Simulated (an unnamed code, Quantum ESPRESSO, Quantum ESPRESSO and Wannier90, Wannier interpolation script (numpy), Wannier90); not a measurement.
# Spin Hall response of SnSb

How well does SnSb turn a charge current into a spin current?

Calculated with Quantum ESPRESSO and Wannier90; PBE, plane waves, spinors with spin–orbit coupling; Wannier interpolation.

### Step 1. The starting structure

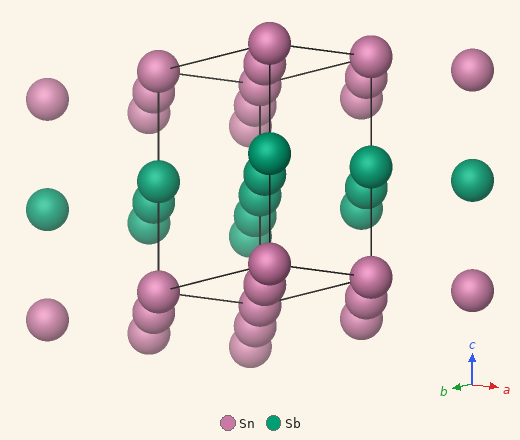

The cell as given, from a free direction (tin pink, antimony teal). 2×2×1 cells are drawn. This picture shows the conventional cell, with its axes. Some periodic images of atoms are drawn too.

The cell is taken from the Materials Project. The cell comes from a database of computed structures and need not be a phase that has been made.

### Step 2. SCF on spinors

Without spin–orbit coupling the spin Hall conductivity of a non-magnetic crystal vanishes, so the run uses two-component states. It also sets the energy scale for the windows of the Wannier step.

Contents of scf.in:

```
&control
  calculation = 'scf', prefix = 'w', outdir = './tmp', pseudo_dir = './pseudo'
/
&system
  ibrav = 0, nat = 2, ntyp = 2
  ecutwfc = 68
  occupations = 'smearing', smearing = 'fd', degauss = 0.003675
  nbnd = 39
  noncolin = .true., lspinorb = .true.
/
&electrons
  conv_thr = 1e-09, mixing_beta = 0.4, mixing_mode = 'plain', electron_maxstep = 100
/
CELL_PARAMETERS angstrom
 1.72651866 -2.69474014 0.00000000
 1.72651866 2.69474014 0.00000000
 -0.03992878 0.00000000 6.24402237
ATOMIC_SPECIES
 Sn 1.0 Sn.upf
 Sb 1.0 Sb.upf
ATOMIC_POSITIONS crystal
 Sn 0.00000000 0.00000000 0.00000000
 Sb 0.00000000 0.00000000 0.50000000
K_POINTS automatic
 7 7 4 0 0 0
```

The run is started by

```console
$ OMP_NUM_THREADS=1 mpirun -n 4 pw.x -nk 4 -in scf.in > scf.out
```

What it wrote:

```text
[excerpt: banner, timings and solver notes left out]
Program PWSCF v.7.5 starts
     bravais-lattice index     =            0
     lattice parameter (alat)  =       6.0479  a.u.
     unit-cell volume          =     392.0841 (a.u.)^3
     number of atoms/cell      =            2
     number of atomic types    =            2
     number of electrons       =        29.00
     number of Kohn-Sham states=           39
     kinetic-energy cutoff     =      68.0000  Ry
     charge density cutoff     =     272.0000  Ry
     scf convergence threshold =      1.0E-09
     mixing beta               =       0.4000
     number of iterations used =            8  plain     mixing
     Exchange-correlation= PBE
                           (   1   4   3   4   0   0   0)
     Non magnetic calculation with spin-orbit
     celldm(1)=   6.047859  celldm(2)=   0.000000  celldm(3)=   0.000000
     celldm(4)=   0.000000  celldm(5)=   0.000000  celldm(6)=   0.000000
     crystal axes: (cart. coord. in units of alat)
               a(1) = (   0.539471  -0.842004   0.000000 )
               a(2) = (   0.539471   0.842004   0.000000 )
               a(3) = (  -0.012476   0.000000   1.951020 )
     reciprocal axes: (cart. coord. in units 2 pi/alat)
               b(1) = (  0.926833 -0.593821  0.005927 )
               b(2) = (  0.926833  0.593821  0.005927 )
               b(3) = ( -0.000000  0.000000  0.512552 )
     PseudoPot. # 1 for Sn read from file:
     ./pseudo/Sn.upf
     Pseudo is Norm-conserving + core correction, Zval = 14.0
     Generated using ONCVPSP code by D. R. Hamann
     PseudoPot. # 2 for Sb read from file:
     ./pseudo/Sb.upf
     Pseudo is Norm-conserving + core correction, Zval = 15.0
     Generated using ONCVPSP code by D. R. Hamann
     atomic species   valence    mass     pseudopotential
     Sn               14.00     1.00000     Sn( 1.00)
     Sb               15.00     1.00000     Sb( 1.00)
      4 Sym. Ops., with inversion, found
   Cartesian axes
     site n.     atom                  positions (alat units)
         1        Sn     tau(   1) = (   0.0000000   0.0000000   0.0000000  )
         2        Sb     tau(   2) = (  -0.0062381   0.0000000   0.9755098  )
     number of k points=    60  Fermi-Dirac smearing, width (Ry)=  0.0037
                       cart. coord. in units 2pi/alat
        k(    1) = (   0.0000000   0.0000000   0.0000000), wk =   0.0051020
        k(    2) = (   0.0000000   0.0000000   0.1281381), wk =   0.0102041
[... cut ...]
   -18.0886 -18.0886 -11.5354 -11.5354 -11.5107 -11.5107 -10.5319 -10.5319
   -10.4747 -10.4747 -10.4225 -10.4225   2.8127   2.8127   5.7992   5.7992
     5.9880   5.9880   7.9032   7.9032   9.6170   9.6170  10.2771  10.2771
    11.8226  11.8226  14.6940  14.6940  16.0500  16.0500  17.5917
          k =-0.0000-0.5090-0.0000 (  3730 PWs)   bands (ev):
   -19.3901 -19.3901 -19.3458 -19.3458 -18.1663 -18.1663 -18.1170 -18.1170
   -18.0893 -18.0893 -11.5406 -11.5406 -11.5101 -11.5101 -10.5377 -10.5377
   -10.4763 -10.4763 -10.4169 -10.4169   2.0662   2.0662   5.5979   5.5979
     6.2941   6.2941   8.3395   8.3395   9.1232   9.1232  11.3290  11.3290
    14.0241  14.0241  14.1620  14.1620  15.4955  15.4955  17.6531
          k =-0.0000-0.5090 0.1281 (  3724 PWs)   bands (ev):
   -19.3899 -19.3899 -19.3454 -19.3454 -18.1662 -18.1662 -18.1168 -18.1168
   -18.0886 -18.0886 -11.5408 -11.5408 -11.5104 -11.5104 -10.5378 -10.5378
   -10.4767 -10.4767 -10.4170 -10.4170   2.1841   2.1841   4.9366   4.9366
     6.4325   6.4325   8.4774   8.4774   9.8750   9.8750  11.4618  11.4618
    13.7855  13.7855  14.9658  14.9658  15.4348  15.4355  15.8018
          k =-0.0000-0.5090-0.2563 (  3728 PWs)   bands (ev):
   -19.3899 -19.3899 -19.3454 -19.3454 -18.1661 -18.1661 -18.1168 -18.1168
   -18.0883 -18.0883 -11.5410 -11.5410 -11.5107 -11.5107 -10.5380 -10.5380
   -10.4772 -10.4772 -10.4171 -10.4171   2.3326   2.3326   4.4225   4.4225
     6.6243   6.6243   8.1143   8.1143  11.5145  11.5145  12.1473  12.1473
    12.8116  12.8116  13.5080  13.5080  15.9326  15.9326  16.8075
     the Fermi energy is    10.4272 ev
!    total energy              =    -339.36905897 Ry
     estimated scf accuracy    <          2.7E-11 Ry
     smearing contrib. (-TS)   =      -0.00078934 Ry
     internal energy E=F+TS    =    -339.36826963 Ry
     The total energy is F=E-TS. E is the sum of the following terms:
     one-electron contribution =    -120.85815559 Ry
     hartree contribution      =      77.85957682 Ry
     xc contribution           =     -89.46296288 Ry
     ewald contribution        =    -206.90672797 Ry
     convergence has been achieved in   9 iterations
     XML data file, charge density, pseudopotentials, collected wavefunctions
     Called by init_run:
     Called by electrons:
     Called by c_bands:
     Called by *egterg:
     Called by h_psi:
                                        0.00s GPU  (     608 calls)
     General routines
     Parallel routines
=------------------------------------------------------------------------------=
   JOB DONE.
=------------------------------------------------------------------------------=
=------------------------------------------------------------------------------=
   JOB DONE.
=------------------------------------------------------------------------------=
```

Elapsed: 36 s, on 4 MPI ranks of AMD EPYC 9B14 (Zen 4), shared host; 2.4 min of CPU time.

Numbers from this step:

```
Fermi energy : 10.43 eV
```

The run, held to time reversal, converged; its Fermi energy lies at 10.43 eV on this program's zero.

### Step 3. Reference path

A path that lies mostly off the mesh serves as the test of the interpolation.

Contents of bands.in:

```
&control
  calculation = 'bands', prefix = 'w', outdir = './tmp', pseudo_dir = './pseudo', verbosity = 'low'
/
&system
  ibrav = 0, nat = 2, ntyp = 2
  ecutwfc = 68
  occupations = 'smearing', smearing = 'fd', degauss = 0.003675
  nbnd = 39
  noncolin = .true., lspinorb = .true.
/
&electrons
  conv_thr = 1e-09, mixing_beta = 0.4, mixing_mode = 'plain', electron_maxstep = 100, diago_full_acc = .true.
/
CELL_PARAMETERS angstrom
 1.72651866 -2.69474014 0.00000000
 1.72651866 2.69474014 0.00000000
 -0.03992878 0.00000000 6.24402237
ATOMIC_SPECIES
 Sn 1.0 Sn.upf
 Sb 1.0 Sb.upf
ATOMIC_POSITIONS crystal
 Sn 0.00000000 0.00000000 0.00000000
 Sb 0.00000000 0.00000000 0.50000000
K_POINTS crystal_b
6
 0.00000000 0.00000000 0.00000000 10
 -0.50000000 0.50000000 0.00000000 10
 -0.50000000 0.50000000 0.50000000 10
 0.00000000 0.00000000 0.50000000 10
 0.00000000 0.00000000 0.00000000 10
 -0.50000000 -0.00000000 0.50000000 10
```

The run is started by

```console
$ OMP_NUM_THREADS=1 mpirun -n 4 pw.x -nk 4 -in bands.in > bands.out
```

What it wrote:

```text
[excerpt: banner, timings and solver notes left out]
[banner, memory and clock lines left out]
     bravais-lattice index     =            0
     lattice parameter (alat)  =       6.0479  a.u.
     unit-cell volume          =     392.0841 (a.u.)^3
     number of atoms/cell      =            2
     number of atomic types    =            2
     number of electrons       =        29.00
     number of Kohn-Sham states=           39
     kinetic-energy cutoff     =      68.0000  Ry
     charge density cutoff     =     272.0000  Ry
     Exchange-correlation= PBE
[...]
13.6238  13.6238  15.5416  15.5416  15.9355  15.9355  16.9572
          k =-0.4634 0.2969 0.2533 (  3704 PWs)   bands (ev):
   -19.4004 -19.4004 -19.3442 -19.3442 -18.1802 -18.1802 -18.1161 -18.1161
   -18.0882 -18.0882 -11.5586 -11.5586 -11.5098 -11.5098 -10.5500 -10.5500
   -10.4847 -10.4847 -10.4151 -10.4151   1.9647   1.9647   4.1910   4.1910
     5.7036   5.7036   6.9116   6.9116  11.5826  11.5826  12.5016  12.5016
    13.5896  13.5896  15.4905  15.4905  16.0246  16.0246  16.3767
     XML data file, pseudopotentials, collected wavefunctions
                                        0.00s GPU  (     589 calls)
                                        0.00s GPU  (     589 calls)
```

It took 22 s on 4 MPI ranks.

### Step 4. States on the Wannier mesh

This interface needs every point of a uniform mesh, without symmetry, and many empty states for the outer window.

Contents of nscf.in:

```
&control
  calculation = 'nscf', prefix = 'w', outdir = './tmp', pseudo_dir = './pseudo', verbosity = 'low'
/
&system
  ibrav = 0, nat = 2, ntyp = 2
  ecutwfc = 68
  occupations = 'smearing', smearing = 'fd', degauss = 0.003675
  nbnd = 46
  noncolin = .true., lspinorb = .true.
  nosym = .true., noinv = .true.
/
&electrons
  conv_thr = 1e-09, mixing_beta = 0.4, mixing_mode = 'plain', electron_maxstep = 100, diago_full_acc = .true.
/
CELL_PARAMETERS angstrom
 1.72651866 -2.69474014 0.00000000
 1.72651866 2.69474014 0.00000000
 -0.03992878 0.00000000 6.24402237
ATOMIC_SPECIES
 Sn 1.0 Sn.upf
 Sb 1.0 Sb.upf
ATOMIC_POSITIONS crystal
 Sn 0.00000000 0.00000000 0.00000000
 Sb 0.00000000 0.00000000 0.50000000
K_POINTS crystal
75
 0.0000000000 0.0000000000 0.0000000000 0.01333333
 0.0000000000 0.0000000000 0.3333333333 0.01333333
 0.0000000000 0.0000000000 0.6666666667 0.01333333
 ... (the rest of the uniform mesh)
```

The run is started by

```console
$ OMP_NUM_THREADS=1 mpirun -n 4 pw.x -nk 4 -in nscf.in > nscf.out
```

What it wrote:

```text
[excerpt: banner, timings and solver notes left out]
[banner, memory and clock lines left out]
     bravais-lattice index     =            0
     lattice parameter (alat)  =       6.0479  a.u.
     unit-cell volume          =     392.0841 (a.u.)^3
     number of atoms/cell      =            2
     number of atomic types    =            2
     number of electrons       =        29.00
     number of Kohn-Sham states=           46
     kinetic-energy cutoff     =      68.0000  Ry
     charge density cutoff     =     272.0000  Ry
[...]
-18.1020 -18.1020 -11.5464 -11.5464 -11.5231 -11.5231 -10.5315 -10.5315
   -10.4879 -10.4879 -10.4625 -10.4625   0.6424   0.6424   2.8836   2.8836
     8.9089   8.9089   9.1745   9.1745  10.5637  10.5637  11.2647  11.2647
    12.4468  12.4468  13.0291  13.0291  17.6007  17.6007  19.1655  19.1655
    21.1055  21.1055  22.4656  22.4656  23.3249  23.3249
     the Fermi energy is    10.5992 ev
     (compare with:    10.4272 eV, computed in scf)
     XML data file, pseudopotentials, collected wavefunctions
                                        0.00s GPU  (    1114 calls)
                                        0.00s GPU  (    1114 calls)
```

Wall time 51 s (4 MPI ranks); 3.4 min of CPU time.

### Step 5. Overlaps, projections and spin matrices

Overlaps between neighbouring points give spreads and the position operator; the spin matrices serve the spin current.

Contents of pw2wan.in:

```
&inputpp
  outdir = './tmp', prefix = 'w', seedname = 'w'
  write_mmn = .true., write_amn = .true., write_spn = .true., spn_formatted = .true.
/
```

The run is started by

```console
$ OMP_NUM_THREADS=1 mpirun -n 4 pw2wannier90.x -in pw2wan.in > pw2wannier90.out
```

What it wrote:

```text
[excerpt: banner, timings and solver notes left out]
[banner, memory and clock lines left out]
     Reading nscf_save data
     ./tmp/w.save/
     IMPORTANT: XC functional enforced from input :
     Exchange-correlation= PBE
                           (   1   4   3   4   0   0   0)
     Any further DFT definition will be discarded
     Please, verify this is what you really want
     Reading collected, re-writing distributed wavefunctions
      Spin CASE ( non-collinear )
  Wannier mode is: standalone
  -----------------
  *** Reading nnkp
  -----------------
[...]
0.000000    0.000000    0.000000  1  1  1    1.000000
[... cut ...]
  *** Compute  A projections
  Number of local k points =       75
  AMN calculated
  ---------------
  *** Compute  M
  ---------------
  Number of local k points =       75
  MMN calculated
  ------------------
  *** Compute  Spin
  ------------------
  Number of local k points =       75
  SPIN calculated
  *** Orbital terms are not computed
  *** SHC terms are not computed
  ----------------
  *** Write bands
  ----------------
  *** Plot info is not printed
  *** Parity info is not printed
  ------------
  *** Stop pp
  ------------
     Internal routines:
     Internal routines:
```

Run time: 12 s. Hardware: 4 MPI ranks; 48 s of CPU time.

### Step 6. Subspace and localisation

Wannier90 first disentangles the subspace, then fixes the gauge.

Contents of w.win:

```
num_wann = 16
num_bands = 26
exclude_bands = 1-20
dis_win_max = 20.13
dis_froz_max = 12.93
dis_num_iter = 200
dis_conv_tol = 1e-7
dis_mix_ratio = 0.8
num_iter = 200
conv_tol = 1e-6
conv_window = 4
num_print_cycles = 50
guiding_centres = true
spinors = true
spn_formatted = true
write_u_matrices = true
begin projections
f=0.000000,0.000000,0.000000:s;p
f=0.000000,0.000000,0.500000:s;p
end projections
begin unit_cell_cart
ang
 1.72651866 -2.69474014 0.00000000
 1.72651866 2.69474014 0.00000000
 -0.03992878 0.00000000 6.24402237
end unit_cell_cart
begin atoms_frac
Sn 0.00000000 0.00000000 0.00000000
Sb 0.00000000 0.00000000 0.50000000
end atoms_frac
mp_grid = 5 5 3
begin kpoints
 0.0000000000 0.0000000000 0.0000000000
 0.0000000000 0.0000000000 0.3333333333
 0.0000000000 0.0000000000 0.6666666667
 ... (the rest of the uniform mesh)
end kpoints
```

The run is started by

```console
$ OMP_NUM_THREADS=1 mpirun -n 4 wannier90.x w > wannier90.out
```

What it wrote:

```text
[excerpt: banners, tables of k-points and intermediate centres left out]
                                    SYSTEM
                                    ------
                              Lattice Vectors (Ang)
                    a_1     1.726519  -2.694740   0.000000
                    a_2     1.726519   2.694740   0.000000
                    a_3    -0.039929   0.000000   6.244022
                   Unit Cell Volume:      58.10087  (Ang^3)
                        Reciprocal-Space Vectors (Ang^-1)
                    b_1     1.819611  -1.165824   0.011636
                    b_2     1.819611   1.165824   0.011636
                    b_3    -0.000000   0.000000   1.006272
 *----------------------------------------------------------------------------*
 |   Site       Fractional Coordinate          Cartesian Coordinate (Ang)     |
 +----------------------------------------------------------------------------+
 | sn   1   0.00000   0.00000   0.00000   |    0.00000   0.00000   0.00000    |
 | sb   1   0.00000   0.00000   0.50000   |   -0.01996   0.00000   3.12201    |
 *----------------------------------------------------------------------------*
                                ------------
                                K-POINT GRID
                                ------------
             Grid size =  5 x  5 x  3      Total points =   75
 *---------------------------------- MAIN ------------------------------------*
 |  Number of Wannier Functions               :                16             |
 |  Number of Objective Wannier Functions     :                16             |
 |  Number of input Bloch states              :                26             |
[... cut ...]
 |  Iter     Omega_I(i-1)      Omega_I(i)      Delta (frac.)    Time   |<-- DIS
 +---------------------------------------------------------------------+<-- DIS
[... further iterations ...]
             <<<      Delta < 1.000E-07  over  3 iterations     >>>
             <<< Disentanglement convergence criteria satisfied >>>
        Final Omega_I    25.28679057 (Ang^2)
 +----------------------------------------------------------------------------+
 Writing checkpoint file w.chk... done
 *------------------------------- WANNIERISE ---------------------------------*
[... further iterations ...]
 +--------------------------------------------------------------------+<-- CONV
 Initial State
      0     0.375E+02     0.0000000000       37.5366061860  <-- CONV
      1    -0.156E+00     0.3164260425       37.3803308492  <-- CONV
             <<<     Delta < 1.000E-06  over  4 iterations     >>>
             <<< Wannierisation convergence criteria satisfied >>>
 Final State
  WF centre and spread    1  (  0.000000,  0.000000,  0.000000 )     1.69192211
  WF centre and spread    2  (  0.000000,  0.000000, -0.000000 )     1.69192211
  WF centre and spread    3  (  0.000000,  0.000000, -0.000000 )     2.79559466
  WF centre and spread    4  ( -0.000000,  0.000000,  0.000000 )     2.79559466
  WF centre and spread    5  ( -0.000000, -0.000000,  0.000000 )     2.73155398
  WF centre and spread    6  ( -0.000000, -0.000000, -0.000000 )     2.73155398
  WF centre and spread    7  ( -0.000000, -0.000000,  0.000000 )     2.69666066
  WF centre and spread    8  ( -0.000000, -0.000000, -0.000000 )     2.69666067
  WF centre and spread    9  ( -0.019964, -0.000000,  3.122011 )     1.48425958
  WF centre and spread   10  ( -0.019964,  0.000000,  3.122011 )     1.48425958
  WF centre and spread   11  ( -0.019964,  0.000000,  3.122011 )     2.49354556
  WF centre and spread   12  ( -0.019964, -0.000000,  3.122011 )     2.49354556
  WF centre and spread   13  ( -0.019964,  0.000000,  3.122011 )     2.42897543
  WF centre and spread   14  ( -0.019964, -0.000000,  3.122011 )     2.42897543
  WF centre and spread   15  ( -0.019964,  0.000000,  3.122011 )     2.33824212
  WF centre and spread   16  ( -0.019964, -0.000000,  3.122011 )     2.33824211
  Sum of centres and spreads ( -0.159715, -0.000000, 24.976089 )    37.32150821
         Spreads (Ang^2)       Omega I      =    25.286790570
        ================       Omega D      =     0.000396776
                               Omega OD     =    12.034320878
    Final Spread (Ang^2)       Omega Total  =    37.321508224
 Writing checkpoint file w.chk... done
 *---------------------------------------------------------------------------*
 |                               PLOTTING                                    |
 *---------------------------------------------------------------------------*
 All done: wannier90 exiting
```

Read from the output:

```yaml
gauge_invariant_spread: 25.29 Å²
diagonal_spread: 3.97e-4 Å²
off_diagonal_spread: 12.03 Å²
total_spread: 37.32 Å²
```

[end of part 1 of 2]

[Logs and program files are shortened in this print: banners, set-up blocks, solver, clock and traceback lines can be left out without a mark of their own.]

[Logs are printed without paths, hosts, clocks, repeated set-up lines and the standing remarks that a program may print on its own settings, such as how far it seeks lower states.]

[Hosts, paths, dates, database ids (printed as entryN), source tags and the programs' standing remarks are cut or masked in the printed files.]

[Where a cell is said to come from a database of computed structures, the database is the Materials Project.]

[Lattice constants of own cells that a recipe calls measured were typed without a cited source.]
